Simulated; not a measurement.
# CH₄AlBrO₂: single points with varied inputs, part 2 of 2

Gaussian basis; the settings change from run to run. The steps go on from the part before.

## 8. B97/6-31G

This run has unrestricted orbitals, atoms shaken by 0.08 Å, a point charge of 2.00 e beside it.

in.yaml

```yaml
crystal:
  periodic: [false, false, false]
  atoms:
    - {symbol: C, position_ang: [0.242199, -1.505865, -0.761605]}
    - {symbol: O, position_ang: [-0.020268, -0.698721, 0.240420]}
    - {symbol: Al, position_ang: [-0.150752, 0.948348, 0.563835]}
    - {symbol: O, position_ang: [-0.568470, 1.600067, 2.050375]}
    - {symbol: Br, position_ang: [0.180929, 2.611654, -1.137209]}
    - {symbol: H, position_ang: [0.372568, -0.854069, -1.845188]}
    - {symbol: H, position_ang: [1.279174, -2.110561, -0.693980]}
    - {symbol: H, position_ang: [-0.475272, -2.088384, -1.026725]}
    - {symbol: H, position_ang: [-0.661338, 2.485275, 2.317188]}
basis:
  gaussian: {orbitals: 6-31G, point_charges: [{charge: 2.00, position_ang: [5.392, 0.924, -0.034]}]}
magnetization: {spin_polarized: true, initial_magnetization: 0}
hamiltonian: {xc: {name: B97}}
output: {forces: true}
```

Started as:

```
> dft run in.yaml --threads 4 --pin off --events-out ev --progress --plain --max-ram 10444MiB
```

Output, shortened:

```text
Functional definition: B97
  name "B97"
  cite "Becke, J. Chem. Phys. 107, 8554 (1997) doi:10.1063/1.475007"
[...]
      + integral(e_c_pw_opposite_spin*poly(b97_u_opposite, cos0, cos1, cos2))
805 factors; integrals over basis functions are off by at most 4.3e-4 eV
[...]
mean field -81823.60262140 eV, -3006.9619343064 hartree, gradient 2.4e-5 eV, S^2 0.000000; 0 other end points of the search recorded, 0 dependent functions left out
[...]
reference -81823.60264778 eV, -3006.9619352762 hartree; 37, 37 occupied and 40, 40 virtual orbitals, 805 factors
Total energy: -81823.60264778 eV, -3006.9619352762 hartree
Atom 0 at     0.242199    -1.505865    -0.761605 Å, force     7.703629     2.194331    -5.053348 eV/Å
Atom 1 at    -0.020268    -0.698721     0.240420 Å, force    -0.168063     2.108925     3.170157 eV/Å
Atom 2 at    -0.150752     0.948348     0.563835 Å, force    -0.860962     0.741901    -0.800054 eV/Å
Atom 3 at    -0.568470     1.600067     2.050375 Å, force     0.502085    -1.422691     0.035981 eV/Å
Atom 4 at     0.180929     2.611654    -1.137209 Å, force     0.364704    -0.627289     0.315982 eV/Å
Atom 5 at     0.372568    -0.854069    -1.845188 Å, force     0.033852    -1.425838     2.307220 eV/Å
Atom 6 at     1.279174    -2.110561    -0.693980 Å, force    -2.130801     1.039721     0.201809 eV/Å
Atom 7 at    -0.475272    -2.088384    -1.026725 Å, force    -4.923641    -4.517798    -1.131434 eV/Å
Atom 8 at    -0.661338     2.485275     2.317188 Å, force    -0.503315     1.878324     1.014211 eV/Å
Dipole moment:    -0.322893    -0.051742     0.089780 e Å
```

Wall time 3.6 s (4 threads of Intel Xeon at 2.60GHz, shared host); peak memory 0.38 GiB.

Largest force 9.471 eV/Å, dipole 1.63 D, ⟨S²⟩ 0.000.

## 9. HSE06/def2-TZVPP

This run has unrestricted orbitals, the search for lower states set to off.

in.yaml

```yaml
crystal:
  periodic: [false, false, false]
  atoms:
    - {symbol: C, position_ang: [0.244677, -1.485017, -0.832799]}
    - {symbol: O, position_ang: [-0.015336, -0.679119, 0.281108]}
    - {symbol: Al, position_ang: [-0.149637, 0.957170, 0.570025]}
    - {symbol: O, position_ang: [-0.484852, 1.481138, 2.131583]}
    - {symbol: Br, position_ang: [0.117971, 2.424569, -1.116447]}
    - {symbol: H, position_ang: [0.401754, -0.898759, -1.745507]}
    - {symbol: H, position_ang: [1.140223, -2.087723, -0.653680]}
    - {symbol: H, position_ang: [-0.594986, -2.165861, -1.002514]}
    - {symbol: H, position_ang: [-0.571314, 2.407300, 2.351134]}
basis:
  gaussian: {orbitals: def2-TZVPP}
magnetization: {spin_polarized: true, initial_magnetization: 0}
hamiltonian: {xc: {name: HSE06}}
scf: {lower_state_search: off}
output: {forces: true}
```

Same command.

Output, shortened:

```text
Functional definition: HSE06
  name "HSE06"
  cite "Heyd, Scuseria & Ernzerhof, J. Chem. Phys. 118, 8207 (2003) doi:10.1063/1.1564060"
  cite "Krukau, Vydrov, Izmaylov & Scuseria, J. Chem. Phys. 125, 224106 (2006) doi:10.1063/1.2404663"
  cite "Heyd & Scuseria, J. Chem. Phys. 120, 7274 (2004) doi:10.1063/1.1668634"
  cite "Ernzerhof & Perdew, J. Chem. Phys. 109, 3313 (1998) doi:10.1063/1.476928"
  cite "Perdew, Burke & Ernzerhof, Phys. Rev. Lett. 77, 3865 (1996) doi:10.1103/PhysRevLett.77.3865"
  parent pbe
[...]
  # The whole range is PBE's own exchange, as in plane waves. The composition of these papers is wPBEh.
[...]
1431 factors; their error is unknown
107 factors; integrals over basis functions are off by at most 5.0e-7 eV
[...]
Atom 0 at     0.244677    -1.485017    -0.832799 Å, force     0.002074    -0.006303    -0.008299 eV/Å
Atom 1 at    -0.015336    -0.679119     0.281108 Å, force    -0.000991    -0.009801     0.003516 eV/Å
Atom 2 at    -0.149637     0.957170     0.570025 Å, force    -0.000216    -0.004247     0.008019 eV/Å
Atom 3 at    -0.484852     1.481138     2.131583 Å, force    -0.007768     0.090942     0.016828 eV/Å
Atom 4 at     0.117971     2.424569    -1.116447 Å, force     0.002141     0.022022    -0.016998 eV/Å
Atom 5 at     0.401754    -0.898759    -1.745507 Å, force    -0.002535    -0.016740     0.015641 eV/Å
Atom 6 at     1.140223    -2.087723    -0.653680 Å, force    -0.018665     0.008517    -0.005865 eV/Å
Atom 7 at    -0.594986    -2.165861    -1.002514 Å, force     0.018831     0.010683     0.002154 eV/Å
Atom 8 at    -0.571314     2.407300     2.351134 Å, force     0.007130    -0.095073    -0.014995 eV/Å
Dipole moment:     0.011910     0.035026    -0.068264 e Å
Checks for a lower state left out: stability, starts, cluster_reference, orbital_swaps, neighbouring_geometries, increment
```

Run time: 4.6 s. Hardware: 4 threads of Intel Xeon at 2.60GHz, shared host; peak memory 0.85 GiB.

Largest force 0.097 eV/Å, dipole 0.37 D, ⟨S²⟩ 0.000.

## 10. B2PLYP/6-31G*

Set apart from the defaults: charge -1, multiplicity 2, a grid of angular degree 11.

in.yaml: that of step 9 with these lines changed.

```diff
@@ -13,6 +13,6 @@
 basis:
-  gaussian: {orbitals: def2-TZVPP}
-magnetization: {spin_polarized: true, initial_magnetization: 0}
-hamiltonian: {xc: {name: HSE06}}
-scf: {lower_state_search: off}
+  gaussian: {orbitals: "6-31G*", final_grid: {core_spheres: 5, valence_spheres: 4, degree: 11}}
+total_charge: -1
+magnetization: {spin_polarized: true, initial_magnetization: 1}
+hamiltonian: {xc: {name: B2PLYP}}
 output: {forces: true}
```

The command is unchanged.

Output, shortened:

```text
Functional definition: B2PLYP
  name "B2PLYP"
  cite "Grimme, J. Chem. Phys. 124, 034108 (2006) doi:10.1063/1.2148954"
  cite "Becke, Phys. Rev. A 38, 3098 (1988) doi:10.1103/PhysRevA.38.3098"
  cite "Lee, Yang & Parr, Phys. Rev. B 37, 785 (1988) doi:10.1103/PhysRevB.37.785"
[...]
1020 factors; integrals over basis functions are off by at most 6.5e-4 eV
[...]
mean field -81807.82823721 eV, -3006.3822363799 hartree, gradient 5.6e-6 eV, S^2 0.753552; 2 other end points of the search recorded, 0 dependent functions left out
17 core orbitals not correlated: weight in the atoms' cores, before any rotation towards them, 0.999 or more for the frozen orbitals, at most 0.000 for the correlated occupied ones
reference -81807.82839339 eV, -3006.3822421196 hartree; 21, 20 occupied and 69, 70 virtual orbitals, 1020 factors
second order -26.84567832 eV of doubles, -0.00000000 eV of singles
[...]
Total energy: -81815.07672654 eV, -3006.6486134496 hartree
Atom 0 at     0.244677    -1.485017    -0.832799 Å, force    -0.053460     0.314806     0.190931 eV/Å
Atom 1 at    -0.015336    -0.679119     0.281108 Å, force     0.144182    -2.107036    -0.219874 eV/Å
Atom 2 at    -0.149637     0.957170     0.570025 Å, force    -0.116748     0.440472     0.451627 eV/Å
Atom 3 at    -0.484852     1.481138     2.131583 Å, force    -0.298395    -0.556503     1.636018 eV/Å
Atom 4 at     0.117971     2.424569    -1.116447 Å, force     0.285021     1.406731    -1.751384 eV/Å
Atom 5 at     0.401754    -0.898759    -1.745507 Å, force     0.021278     0.019270    -0.108720 eV/Å
Atom 6 at     1.140223    -2.087723    -0.653680 Å, force     0.145939    -0.165146    -0.056645 eV/Å
Atom 7 at    -0.594986    -2.165861    -1.002514 Å, force    -0.097439    -0.175201    -0.103804 eV/Å
Atom 8 at    -0.571314     2.407300     2.351134 Å, force    -0.030378     0.822606    -0.038150 eV/Å
Dipole moment:     0.117262     0.038898    -0.591021 e Å
```

Run time: 4 s. Hardware: 4 threads of Intel Xeon at 2.60GHz, shared host; peak memory 0.37 GiB.

Largest force 2.264 eV/Å, ⟨S²⟩ 0.754.

## 11. The runs in one table

| level | charge | multiplicity | geometry | functions | energy (eV) | time |
| --- | --- | --- | --- | --- | --- | --- |
| CAM-B3LYP/STO-3G | 0 | 1 | relaxed | 46 | -80926.477 | 0.5 s |
| B97/def2-SVPD | -1 | 2 | shaken, point charge | 163 | -81826.218 | 11 s |
| r2SCAN/def2-TZVP | 0 | 1 | relaxed, point charge | 202 | -81842.955 | 2.8 s |
| wB97/def2-mTZVP | 0 | 1 | relaxed | 137 | -81849.040 | 2.6 s |
| BLYP/pcseg-2 | 0 | 1 | shaken | 223 | -81848.228 | 7 s |
| PBEsol/cc-pVTZ-DK | 0 | 1 | relaxed | 223 | -82636.783 | 11 s |
| B97/6-31G | 0 | 1 | shaken, point charge | 77 | -81823.603 | 3.6 s |
| HSE06/def2-TZVPP | 0 | 1 | relaxed | 239 | -81829.529 | 4.6 s |
| B2PLYP/6-31G* | -1 | 2 | relaxed | 107 | -81815.077 | 4 s |

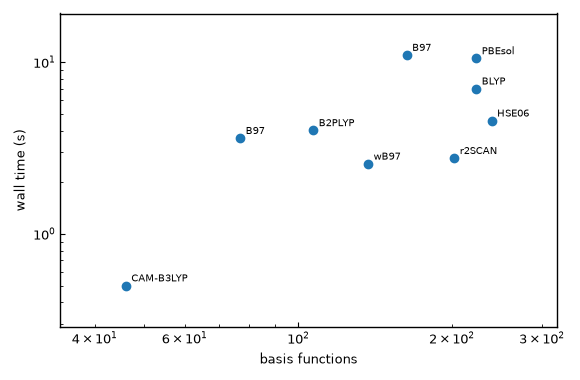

Wall time against the number of basis functions (shared host).

## 12. Outcome

The summary covers parts 1 to 2.

| quantity | value |
| --- | --- |
| runs | 9 |
| quickest | CAM-B3LYP/STO-3G, 0.5 s |
| slowest | B97/def2-SVPD, 11 s |
| spread of total energies, same state and geometry | 1710.3 eV |

**Reading.** Run time spans a factor of 22, from CAM-B3LYP/STO-3G to B97/def2-SVPD. The jobs differ in tasks and options as well as level. Total energies at one charge and spin differ by 1710 eV between levels, so only differences within one level mean anything. Some of these runs are scalar-relativistic and others not, which shifts the totals of all-electron atoms past neon by eV; core potentials, where a basis has them, take the core out of the total altogether. At the PBE0-D4/def2-TZVP geometry and in the same state, runs without warnings or point charges leave forces up to 0.10 eV/Å (HSE06/def2-TZVPP).
